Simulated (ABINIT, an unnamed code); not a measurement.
## KBr: vibrational entropy S against temperature, fitted and tested on a withheld row

System: KBr, 1 K and 1 Br in the cell, space group Fm-3m. Cell as run: a = 4.504, b = 4.504, c = 4.504 Å, angles 60.0, 60.0, 60.0°, 2 atoms.

Method: DFT LDA, scalar-relativistic, plane waves, PseudoDojo norm-conserving pseudopotentials (ABINIT 10.8.3). Settings shared by all rows: cutoff 32 Ha, 6×6×6 k-mesh, nonlocal form spherical harmonics, fixed occupations, 2×2×2 q-mesh, DOS mesh 12×12×12. Electron-phonon coupling alone, on the mass shell and without the expansion of the lattice, changes the 4.33 eV Kohn-Sham gap of KBr (Fm-3m) by -87 meV at 0 K and by -314 meV at 300 K, in the last sum; the other sums gave -18, -52 and -63 meV at 0 K, so the value is not converged. These are harmonic frequencies at zero temperature: anharmonic shifts and linewidths and thermal expansion are left out. The cutoff lies under the value recommended for these files.

Harmonic thermodynamic functions per atom, summed over the density of states scaled to three modes an atom; melting is ignored.

Results; the value marked ? is withheld:

```
temperature (K)  vibrational entropy S (J/mol-atom/K)
              0                                  0.00
             50                                  8.31
            100                                 20.48
            200                                 36.13
            300                                 45.92
            400                                 52.98
            500                                     ?
            600                                 63.01
            700                                 66.83
            800                                 70.15
            900                                 73.08
           1000                                 75.71
```

Q: Fit the rows given and predict the vibrational entropy S at temperature = 500 K.

**Law.** At high temperature the harmonic entropy is S = 3R [ln(T/θ₀) + 1] + b/T², with kθ₀ the geometric mean of ħω, so S − 3R ln T is a straight line in 1/T² (3R = 24.943 J/(mol K), T in K). Only rows from 300 K up are used. In symbols, S − 3R ln T = c0 + c1 (10⁴/T²), with vibrational entropy S in J/mol-atom/K.

**Fit.** Least squares on 7 rows: the means are 0.0371096 for 10⁴/T² and -96.5316 for S − 3R ln T; the sums about the means are Sxx = 0.00829651 and Sxy = 0.0202854. So c1 = Sxy/Sxx = 2.4451 and c0 = -96.5316 − c1 × 0.0371096 = -96.6223.

```
temperature (K)    10⁴/T²  S − 3R ln T  computed     fit  computed − fit
            300   0.11111     -96.3517     45.92  45.921          -0.001
            400    0.0625     -96.4675     52.98  52.978           0.002
            600  0.027778     -96.5512     63.01  63.007           0.003
            700  0.020408     -96.5762     66.83  66.834          -0.004
            800  0.015625     -96.5869     70.15  70.153          -0.003
            900  0.012346     -96.5949     73.08  73.083          -0.003
           1000      0.01     -96.5929     75.71  75.705           0.005
```

The intercept is 3R (1 − ln θ₀), so θ₀ = exp(1 − c0/3R) = 131 K, or 90.9 cm⁻¹.

**Prediction.** At temperature = 500 K, 10⁴/T² = 0.04, the fit gives S − 3R ln T = -96.5245, so the law predicts 58.489 J/mol-atom/K. The computed value is 58.49 J/mol-atom/K, within one unit of its last digit of the prediction. The row lies between fitted rows, so this is an interpolation.

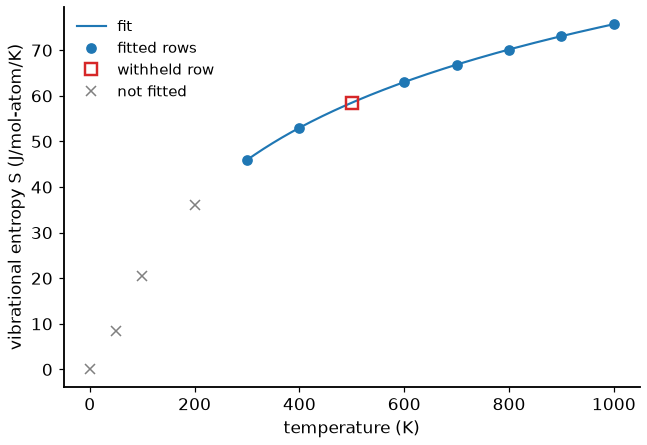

The rows, the fitted law and the withheld row.

Measured cost of this study's runs, whether or not they are used above (ABINIT, LDA, KBr, 2 atoms, k-mesh 6×6×6, cutoff 32 Ha), on shared hosts:

| run | q-mesh | hardware | wall time |
| --- | --- | --- | --- |
| single point | – | 4 MPI ranks of Arm Neoverse V2 | 7.1 s |
| phonons by linear response | 2×2×2 | 4 MPI ranks of Arm Neoverse V2 | 5 min |
| phonon density of states | 2×2×2 | 1 thread of Arm Neoverse V2 | 1.1 s |

Each time is that of one step. Some steps read the files of earlier runs, which need not all be listed here.

[Host names and launcher messages were left out of these logs when they were recorded.]

[Logs are printed without paths, hosts, clocks, repeated set-up lines and the standing remarks that a program may print on its own settings, such as how far it seeks lower states.]

[Hosts, paths, dates, database ids (printed as entryN), source tags and the programs' standing remarks are cut or masked in the printed files.]
